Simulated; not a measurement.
# PbO: anisotropic transport of electrons

Litharge (PbO) in the tetragonal space group P4/nmm; a = 3.990 Å and c = 5.010 Å. The plot compares the c axis with directions perpendicular to it, at 300 K. Bands from the unnamed code (LDA and spin–orbit coupling, 10 × 10 × 8 k-points) were interpolated to a fine mesh. The Boltzmann equation is solved for rigid bands with a constant relaxation time τ. The cell is the measured one.

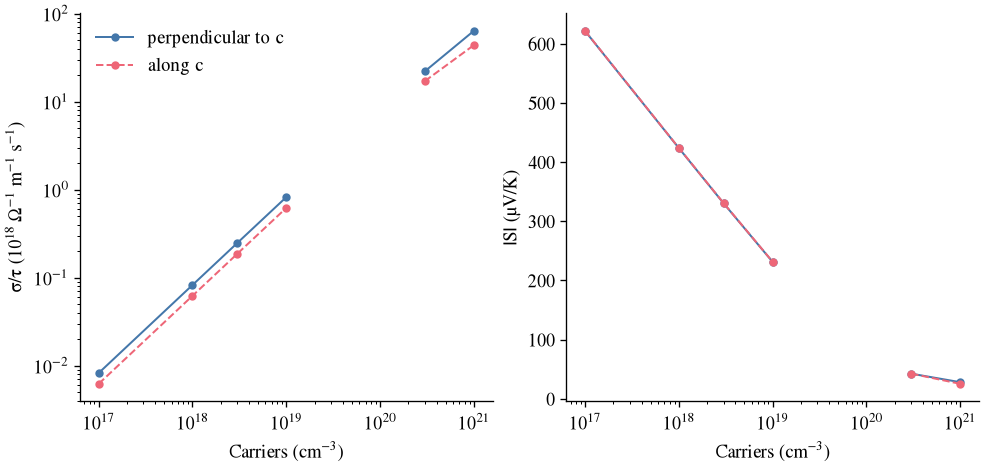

At 10¹⁹ electrons per cm³ σ/τ is 1.3 times as large perpendicular to c as along it, and |S| is 232 µV/K in both. The ratio is that of σ/τ; a relaxation time that depends on direction would change it. Points that the mesh of k-points doesn't resolve are missing.

Unless a measurement is named, the values are calculated.

Measured cost of this study's runs, whether or not they are used above (PbO, 4 atoms), all on 4 threads of Arm Neoverse V2, shared host:

| program | run | level | k-mesh | cutoff | dense mesh | runs | wall time |
| --- | --- | --- | --- | --- | --- | --- | --- |
| unnamed code | SCF | LDA | 4×4×4 | 420 eV | – | 1 | 1.1 s |
| unnamed code | relaxation of atoms | LDA | 8×8×6 | 420 eV | – | 1 | 7 s |
| unnamed code | SCF, dense-mesh levels and bands, from a saved state | LDA | 8×8×6 | 420 eV | 14×14×12 | 1 | 6.6 s |
| unnamed code | SCF and states at listed k-points, from a saved state | LDA | 8×8×6 | 420 eV | – | 3 | 1.9 to 4.7 s each |
| BoltzTraP2 | BoltzTraP2 interpolation and integration | LDA | – | – | 14×14×12 | 1 | 4 s |
| unnamed code | SCF | LDA, spin-orbit | 8×8×6 | 420 eV | – | 1 | 12 s |
| unnamed code | SCF, dense-mesh levels and bands, from a saved state | LDA, spin-orbit | 8×8×6 | 420 eV | 10×10×8 | 1 | 48 s |
| unnamed code | SCF and states at listed k-points, from a saved state | LDA, spin-orbit | 8×8×6 | 420 eV | – | 3 | 15 to 54 s each |
